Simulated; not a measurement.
# How HfO₂ absorbs light

HfO₂ in the monoclinic space group P2₁/c, with a = 5.118 Å, b = 5.186 Å, c = 5.284 Å and β = 99.4°. The response was computed with PBE, from independent transitions between the bands, on a mesh of 4 × 4 × 4 k-points with the bands interpolated in between, with Gaussian lines of 0.17 eV full width. The curve follows from the dielectric function for the field along x.

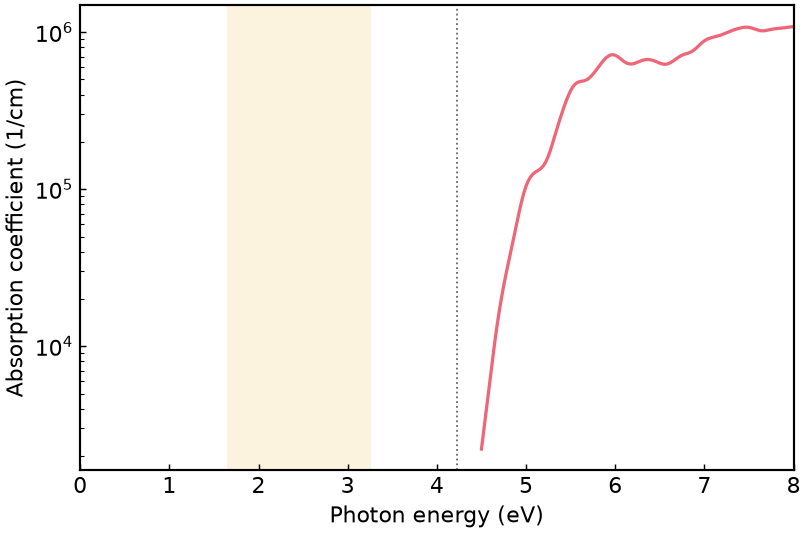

The dotted line marks the smallest vertical gap, 4.23 eV. The absorption curve is drawn from 4.5 eV on, since nearer the gap the width of the lines shapes it. At 5.5 eV the coefficient is 420000 per cm, so the intensity falls to 1/e within 23.6 nm. Visible light is shaded. All of it lies below the calculated gap, so a perfect crystal would be colourless at this level.

Excitons are missing, so measured absorption is stronger near its onset. Local fields are left out too. PBE as a rule gives too small a gap, so direct absorption probably starts at a higher energy in the real crystal. Spin–orbit coupling, sizeable for Hf, isn't included.

The run (SCF, optical response and bands, PBE, HfO2, 12 atoms, k-mesh 4×4×4, cutoff 420 eV, dense mesh 4×4×4) took 100 s on 4 threads of Intel Xeon Platinum 8375C at 2.90GHz (Ice Lake), shared host.
